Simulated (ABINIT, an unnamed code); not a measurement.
# KCl (Pm-3m): third-order response, part 2 of 3

Aim: Raman and infrared lines of KCl (Pm-3m).

ABINIT 10.8.3; DFT LDA, scalar-relativistic, plane waves, PseudoDojo norm-conserving pseudopotentials.

So far. Step 5 (Linear response at Γ): The acoustic modes at Γ come out as far as 0.8 cm⁻¹ from zero, where they should vanish, a small numerical error; the Born charges miss their sum rule by 0.0044 e, which is good. The relaxed cell has a = 3.635 Å (conventional setting).

### Step 6. Modes with the sum rule

anaddb reads the merged derivatives, imposes the acoustic sum rule and charge neutrality, and adds the LO-TO term along chosen directions.

The input, anaddb.abi:

```
ddb_filepath "gamma_DDB"
output_file "anaddb.abo"
outdata_prefix "anaddb"
asr 1
chneut 1
enunit 2
eivec 1
nph1l 1
qph1l 0.0 0.0 0.0 1.0
dieflag 1
nph2l 3
qph2l 
    1.0 0.0 0.0 0.0
    0.0 0.0 1.0 0.0
    1.0 1.0 1.0 0.0
nlflag 1
ramansr 1
alphon 1
prtmbm 1
```

The input, mrgddb.in:

```
gamma_DDB
merged
3
dfpt_gammao_DS2_DDB
dfpt_gammao_DS3_DDB
gso_DDB
```

Launch:

```console
mrgddb < mrgddb.in > mrgddb.log
OMP_NUM_THREADS=1 anaddb anaddb.abi > anaddb.log
```

anaddb.abo, the main output file:

```text
[banners, grids, parts of the stress and lines that vanish by symmetry left out]
-outvars_anaddb: echo values of input variables ----------------------

 Flags :
[...]
Dielectric Tensor and Effective Charges
[...]
Effective charge tensors after
[...]
1          1       -0.000000000       -0.000000000       -0.000000000
[...]
1          2       -0.000000000       -0.000000000       -0.000000000
[...]
1          3       -0.000000000       -0.000000000       -0.000000000
[...]
2          1       -0.000000000       -0.000000000       -0.000000000
[...]
2          2       -0.000000000       -0.000000000       -0.000000000
[...]
2          3       -0.000000000       -0.000000000       -0.000000000
[...]
Phonon wavevector (reduced coordinates) :  0.00000  0.00000  0.00000
 Phonon energies in Hartree :
[...]
Phonon energies in meV     :
-  0.000000E+00  0.000000E+00  0.000000E+00  1.689403E+01  1.689403E+01
-  1.689403E+01
 Phonon frequencies in cm-1    :
-  0.000000E+00  0.000000E+00  0.000000E+00  1.362595E+02  1.362595E+02
-  1.362595E+02
 Phonon frequencies in Thz     :
-  0.000000E+00  0.000000E+00  0.000000E+00  4.084958E+00  4.084958E+00
-  4.084958E+00
 Phonon energies in Kelvin  :
-  0.000000E+00  0.000000E+00  0.000000E+00  1.960471E+02  1.960471E+02
-  1.960471E+02
[...]
-  1  0.00000000E+00  0.00000000E+00  2.71264556E-03
-     0.00000000E+00  0.00000000E+00  0.00000000E+00
-  2  0.00000000E+00  0.00000000E+00  2.71264768E-03
-     0.00000000E+00  0.00000000E+00  0.00000000E+00
[...]
-  1  0.00000000E+00 -2.71264556E-03  0.00000000E+00
-     0.00000000E+00  0.00000000E+00  0.00000000E+00
-  2  0.00000000E+00 -2.71264768E-03  0.00000000E+00
-     0.00000000E+00  0.00000000E+00  0.00000000E+00
[...]
-  1  2.71264556E-03  0.00000000E+00  0.00000000E+00
-     0.00000000E+00  0.00000000E+00  0.00000000E+00
-  2  2.71264768E-03  0.00000000E+00  0.00000000E+00
-     0.00000000E+00  0.00000000E+00  0.00000000E+00
[...]
-  1  0.00000000E+00  0.00000000E+00  2.58308746E-03
-     0.00000000E+00  0.00000000E+00  0.00000000E+00
-  2  0.00000000E+00  0.00000000E+00 -2.84870403E-03
-     0.00000000E+00  0.00000000E+00  0.00000000E+00
[...]
-  1  0.00000000E+00 -2.58308746E-03  0.00000000E+00
-     0.00000000E+00  0.00000000E+00  0.00000000E+00
-  2  0.00000000E+00  2.84870403E-03  0.00000000E+00
-     0.00000000E+00  0.00000000E+00  0.00000000E+00
[...]
-  1  2.58308746E-03  0.00000000E+00  0.00000000E+00
-     0.00000000E+00  0.00000000E+00  0.00000000E+00
-  2 -2.84870403E-03  0.00000000E+00  0.00000000E+00
-     0.00000000E+00  0.00000000E+00  0.00000000E+00
[...]
-     1         -0.000000    -0.000000    -0.000001     0.000001
-     2          0.000000     0.000001    -0.000000     0.000001
-     3         -0.000001    -0.000000     0.000000     0.000001
-     4          0.000000     0.000000     1.676119     1.676119
-     5         -0.000000    -1.676119     0.000000     1.676119
-     6          1.676119     0.000000     0.000000     1.676119
[...]
-   1     Real    0.0000E+00  0.0000E+00  0.0000E+00  0.0000E+00  0.0000E+00  0.0000E+00  0.0000E+00
[...]
-   2     Real    0.0000E+00  0.0000E+00  0.0000E+00  0.0000E+00  0.0000E+00  0.0000E+00  0.0000E+00
[...]
-   3     Real    0.0000E+00  0.0000E+00  0.0000E+00  0.0000E+00  0.0000E+00  0.0000E+00  0.0000E+00
[...]
-   4     Real    0.0000E+00  0.0000E+00  4.1544E-05  0.0000E+00  0.0000E+00  0.0000E+00  4.1544E-05
[...]
-   5     Real    0.0000E+00  4.1544E-05  0.0000E+00  0.0000E+00  0.0000E+00  0.0000E+00  4.1544E-05
[...]
-   6     Real    4.1544E-05  0.0000E+00  0.0000E+00  0.0000E+00  0.0000E+00  0.0000E+00  4.1544E-05
[...]
-         0.000000000       0.000000000       0.000000000
-         0.000000000       0.000000000       0.000000000
[...]
Phonon at Gamma, with non-analyticity in the
[...]
Phonon energies in Hartree :
[...]
Phonon energies in meV     :
-  0.000000E+00  0.000000E+00  0.000000E+00  1.689403E+01  1.689403E+01
-  2.656915E+01
 Phonon frequencies in cm-1    :
-  0.000000E+00  0.000000E+00  0.000000E+00  1.362595E+02  1.362595E+02
-  2.142947E+02
 Phonon frequencies in Thz     :
-  0.000000E+00  0.000000E+00  0.000000E+00  4.084958E+00  4.084958E+00
-  6.424393E+00
 Phonon energies in Kelvin  :
-  0.000000E+00  0.000000E+00  0.000000E+00  1.960471E+02  1.960471E+02
-  3.083222E+02
[...]
-  1  0.00000000E+00  0.00000000E+00  2.71264556E-03
[...]
-  2  0.00000000E+00  0.00000000E+00  2.71264768E-03
[...]
Phonon at Gamma, with non-analyticity in the
[...]
Phonon energies in Hartree :
[...]
Phonon energies in meV     :
-  0.000000E+00  0.000000E+00  0.000000E+00  1.689403E+01  1.689403E+01
-  2.656915E+01
 Phonon frequencies in cm-1    :
-  0.000000E+00  0.000000E+00  0.000000E+00  1.362595E+02  1.362595E+02
-  2.142947E+02
 Phonon frequencies in Thz     :
-  0.000000E+00  0.000000E+00  0.000000E+00  4.084958E+00  4.084958E+00
-  6.424393E+00
 Phonon energies in Kelvin  :
-  0.000000E+00  0.000000E+00  0.000000E+00  1.960471E+02  1.960471E+02
-  3.083222E+02
[...]
Phonon at Gamma, with non-analyticity in the
[...]
Phonon energies in Hartree :
[...]
Phonon energies in meV     :
-  0.000000E+00  0.000000E+00  0.000000E+00  1.689403E+01  1.689403E+01
-  2.656915E+01
 Phonon frequencies in cm-1    :
-  0.000000E+00  0.000000E+00  0.000000E+00  1.362595E+02  1.362595E+02
-  2.142947E+02
 Phonon frequencies in Thz     :
-  0.000000E+00  0.000000E+00  0.000000E+00  4.084958E+00  4.084958E+00
-  6.424393E+00
 Phonon energies in Kelvin  :
-  0.000000E+00  0.000000E+00  0.000000E+00  1.960471E+02  1.960471E+02
-  3.083222E+02
[...]
-  1  5.79999969E-06 -2.71258452E-03 -1.72801627E-05
[...]
-  2  5.80042692E-06 -2.71258621E-03 -1.72797535E-05
[...]
-  1  2.71263614E-03  5.77283697E-06  4.34458783E-06
[...]
-  2  2.71263783E-03  5.77241898E-06  4.34416873E-06
[...]
-  1  2.93421826E-04  1.66204505E-03 -1.95546688E-03
[...]
-  2 -3.23594130E-04 -1.83295166E-03  2.15654579E-03
[...]
-  1  2.08857148E-03 -1.29839650E-03 -7.90174987E-04
[...]
-  2 -2.30333742E-03  1.43190945E-03  8.71427974E-04
[...]
-         0.000000000       0.000000000       0.000000000
-         0.000000000       0.000000000       0.000000000
[...]
-         0.000000000       0.000000000       0.000000000
-         0.000000000       0.000000000       0.000000000
-         0.000000000       0.000000000       0.000000000
[...]
-         0.000000000       0.000000000       0.000000000
-         0.000000000       0.000000000       0.000000000
-         0.000000000       0.000000000       0.000000000
[...]
Direction                     Dielectric constant
[...]
0.00000   0.00000   1.00000      7.01267649
   1.00000   1.00000   1.00000      7.01267649
-
```

Hardware: 1 thread of Arm Neoverse N1, shared host.

Read from the output:

```yaml
mean_static_dielectric_constant: 7.013
highest_mode_moved_by_the_lo_to_term: 214.3 cm⁻¹
```

No LO-TO term; unit eigenvectors of the mass-weighted matrix, from anaddb's displacements. The modes at Γ (shares of kinetic energy by element, %):

| mode | frequency (cm⁻¹) | symmetry | K % | Cl % |
| --- | --- | --- | --- | --- |
| 1 | 0.0 | acoustic | 52 | 48 |
| 2 | 0.0 | acoustic | 52 | 48 |
| 3 | 0.0 | acoustic | 52 | 48 |
| 4 | 136.3 | T1u | 48 | 52 |
| 5 | 136.3 | T1u | 48 | 52 |
| 6 | 136.3 | T1u | 48 | 52 |

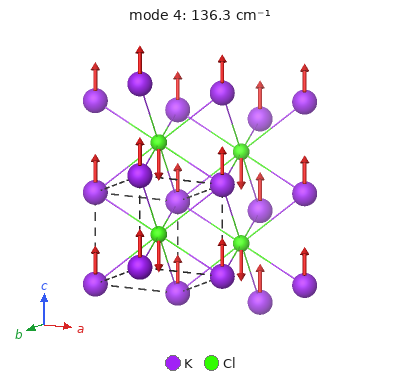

Displacement patterns of mode 4 at Γ; arrows are exaggerated. 2×1×2 cells are drawn. Some periodic images of atoms are drawn too.

Trace of the oscillator strength, degenerate modes summed. Lines of the infrared spectrum (strongest = 100):

| position (cm⁻¹) | lines merged | IR intensity, relative |
| --- | --- | --- |
| 136 | 3 | 100 |

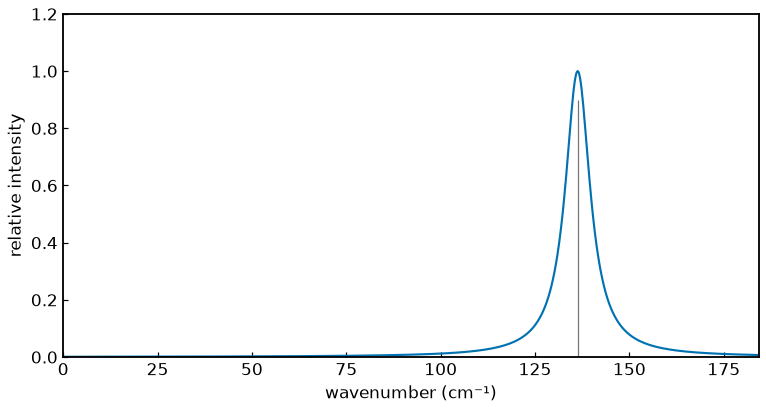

The infrared spectrum, broadened with Lorentzians of width 8 cm⁻¹; bars mark the lines.

Static dielectric tensor (ions relaxed, fixed cell):

```
7.01 0.00 0.00
0.00 7.01 0.00
0.00 0.00 7.01
```

The rule moves no optical mode by more than 0.1 cm⁻¹.

### Step 7. Sum rules set otherwise (asr 0)

Without the rule the raw error of the acoustic modes shows.

anaddb.abi: that of step 6 with these lines changed.

```diff
@@ -3,4 +3,4 @@
 outdata_prefix "anaddb"
-asr 1
-chneut 1
+asr 0
+chneut 0
 enunit 2
```

mrgddb.in is that of step 6.

anaddb.abo, the main output file:

```text
[banners, grids, parts of the stress and lines that vanish by symmetry left out]
-outvars_anaddb: echo values of input variables ----------------------

 Flags :
[...]
Dielectric Tensor and Effective Charges
[...]
Effective charge tensors after
[...]
1          1       -0.000000000       -0.000000000       -0.000000000
[...]
1          2       -0.000000000       -0.000000000       -0.000000000
[...]
1          3       -0.000000000       -0.000000000       -0.000000000
[...]
2          1       -0.000000000       -0.000000000       -0.000000000
[...]
2          2       -0.000000000       -0.000000000       -0.000000000
[...]
2          3       -0.000000000       -0.000000000       -0.000000000
[...]
Phonon wavevector (reduced coordinates) :  0.00000  0.00000  0.00000
 Phonon energies in Hartree :
[...]
Phonon energies in meV     :
-  1.026482E-01  1.026482E-01  1.026482E-01  1.689433E+01  1.689433E+01
-  1.689433E+01
 Phonon frequencies in cm-1    :
-  8.279133E-01  8.279134E-01  8.279135E-01  1.362620E+02  1.362620E+02
-  1.362620E+02
 Phonon frequencies in Thz     :
-  2.482022E-02  2.482022E-02  2.482022E-02  4.085031E+00  4.085031E+00
-  4.085031E+00
 Phonon energies in Kelvin  :
-  1.191183E+00  1.191183E+00  1.191183E+00  1.960506E+02  1.960506E+02
-  1.960506E+02
[...]
-  1  0.00000000E+00  0.00000000E+00  2.71261475E-03
-     0.00000000E+00  0.00000000E+00  0.00000000E+00
-  2  0.00000000E+00  0.00000000E+00  2.71268165E-03
-     0.00000000E+00  0.00000000E+00  0.00000000E+00
[...]
-  1  0.00000000E+00  2.71261475E-03  0.00000000E+00
-     0.00000000E+00  0.00000000E+00  0.00000000E+00
-  2  0.00000000E+00  2.71268165E-03  0.00000000E+00
-     0.00000000E+00  0.00000000E+00  0.00000000E+00
[...]
-  1  2.71261475E-03  0.00000000E+00  0.00000000E+00
-     0.00000000E+00  0.00000000E+00  0.00000000E+00
-  2  2.71268165E-03  0.00000000E+00  0.00000000E+00
-     0.00000000E+00  0.00000000E+00  0.00000000E+00
[...]
-  1  0.00000000E+00  0.00000000E+00 -2.58311981E-03
-     0.00000000E+00  0.00000000E+00  0.00000000E+00
-  2  0.00000000E+00  0.00000000E+00  2.84867168E-03
-     0.00000000E+00  0.00000000E+00  0.00000000E+00
[...]
-  1  0.00000000E+00  2.58311981E-03  0.00000000E+00
-     0.00000000E+00  0.00000000E+00  0.00000000E+00
-  2  0.00000000E+00 -2.84867168E-03  0.00000000E+00
-     0.00000000E+00  0.00000000E+00  0.00000000E+00
[...]
-  1  2.58311981E-03  0.00000000E+00  0.00000000E+00
-     0.00000000E+00  0.00000000E+00  0.00000000E+00
-  2 -2.84867168E-03  0.00000000E+00  0.00000000E+00
-     0.00000000E+00  0.00000000E+00  0.00000000E+00
[...]
-     1         -0.000000    -0.000000    -0.003119     0.003119
-     2         -0.000000    -0.003119     0.000000     0.003119
-     3         -0.003119    -0.000000     0.000000     0.003119
-     4         -0.000000    -0.000000    -1.676272     1.676272
-     5         -0.000000     1.676272    -0.000000     1.676272
-     6          1.676272     0.000000    -0.000000     1.676272
[...]
-   1     Real    0.0000E+00  0.0000E+00  1.4320E-10  0.0000E+00  0.0000E+00  0.0000E+00  1.4320E-10
[...]
-   2     Real    0.0000E+00  1.4320E-10  0.0000E+00  0.0000E+00  0.0000E+00  0.0000E+00  1.4320E-10
[...]
-   3     Real    1.4320E-10  0.0000E+00  0.0000E+00  0.0000E+00  0.0000E+00  0.0000E+00  1.4320E-10
[...]
-   4     Real    0.0000E+00  0.0000E+00  4.1551E-05  0.0000E+00  0.0000E+00  0.0000E+00  4.1551E-05
[...]
-   5     Real    0.0000E+00  4.1551E-05  0.0000E+00  0.0000E+00  0.0000E+00  0.0000E+00  4.1551E-05
[...]
-   6     Real    4.1551E-05  0.0000E+00  0.0000E+00  0.0000E+00  0.0000E+00  0.0000E+00  4.1551E-05
[...]
-         0.000000000       0.000000000       0.000000000
-         0.000000000       0.000000000       0.000000000
[...]
Phonon at Gamma, with non-analyticity in the
[...]
Phonon energies in Hartree :
[...]
Phonon energies in meV     :
-  1.026482E-01  1.026482E-01  1.054640E-01  1.689433E+01  1.689433E+01
-  2.657079E+01
 Phonon frequencies in cm-1    :
-  8.279133E-01  8.279134E-01  8.506242E-01  1.362620E+02  1.362620E+02
-  2.143079E+02
 Phonon frequencies in Thz     :
-  2.482022E-02  2.482022E-02  2.550107E-02  4.085031E+00  4.085031E+00
-  6.424788E+00
 Phonon energies in Kelvin  :
-  1.191183E+00  1.191183E+00  1.223858E+00  1.960506E+02  1.960506E+02
-  3.083412E+02
[...]
-  1  0.00000000E+00  0.00000000E+00  2.71261475E-03
[...]
-  2  0.00000000E+00  0.00000000E+00  2.71268165E-03
[...]
Phonon at Gamma, with non-analyticity in the
[...]
Phonon energies in Hartree :
[...]
Phonon energies in meV     :
-  1.026482E-01  1.026482E-01  1.054639E-01  1.689433E+01  1.689433E+01
-  2.657079E+01
 Phonon frequencies in cm-1    :
-  8.279134E-01  8.279135E-01  8.506240E-01  1.362620E+02  1.362620E+02
-  2.143079E+02
 Phonon frequencies in Thz     :
-  2.482022E-02  2.482022E-02  2.550107E-02  4.085031E+00  4.085031E+00
-  6.424788E+00
 Phonon energies in Kelvin  :
-  1.191183E+00  1.191183E+00  1.223858E+00  1.960506E+02  1.960506E+02
-  3.083412E+02
[...]
Phonon at Gamma, with non-analyticity in the
[...]
Phonon energies in Hartree :
[...]
Phonon energies in meV     :
-  1.026482E-01  1.026482E-01  1.054639E-01  1.689433E+01  1.689433E+01
-  2.657079E+01
 Phonon frequencies in cm-1    :
-  8.279133E-01  8.279135E-01  8.506241E-01  1.362620E+02  1.362620E+02
-  2.143079E+02
 Phonon frequencies in Thz     :
-  2.482022E-02  2.482022E-02  2.550107E-02  4.085031E+00  4.085031E+00
-  6.424788E+00
 Phonon energies in Kelvin  :
-  1.191183E+00  1.191183E+00  1.223858E+00  1.960506E+02  1.960506E+02
-  3.083412E+02
[...]
-  1  2.19856821E-03 -1.33133533E-03 -8.67250147E-04
[...]
-  2  2.19862245E-03 -1.33136815E-03 -8.67271524E-04
[...]
-  1  1.56778574E-03  1.56777488E-03  1.56777127E-03
[...]
-  2  1.56435601E-03  1.56434515E-03  1.56434153E-03
[...]
-  1  2.93415252E-04  1.66207224E-03 -1.95548749E-03
[...]
-  2 -3.23579152E-04 -1.83293787E-03  2.15651702E-03
[...]
-  1  2.08859908E-03 -1.29840460E-03 -7.90194480E-04
[...]
-  2 -2.30331285E-03  1.43188419E-03  8.71428660E-04
[...]
-         0.000000000       0.000000000       0.000000000
-         0.000000000       0.000000000       0.000000000
[...]
-         0.000000000       0.000000000       0.000000000
-         0.000000000       0.000000000       0.000000000
-         0.000000000       0.000000000       0.000000000
[...]
-         0.000000000       0.000000000       0.000000000
-         0.000000000       0.000000000       0.000000000
-         0.000000000       0.000000000       0.000000000
[...]
Direction                     Dielectric constant
[...]
0.00000   0.00000   1.00000      7.01328996
   1.00000   1.00000   1.00000      7.01328996
-
```

Hardware: 1 thread.

Zone-centre frequencies as printed; negative means imaginary. Modes:

| mode | frequency (cm⁻¹) |
| --- | --- |
| 1 | 0.83 |
| 2 | 0.83 |
| 3 | 0.83 |
| 4 | 136.3 |
| 5 | 136.3 |
| 6 | 136.3 |

[end of part 2 of 3]

[Host names and launcher messages were left out of these logs when they were recorded.]

[Logs are printed without paths, hosts, clocks, repeated set-up lines and the standing remarks that a program may print on its own settings, such as how far it seeks lower states.]

[Hosts, paths, dates, database ids (printed as entryN), source tags and the programs' standing remarks are cut or masked in the printed files.]
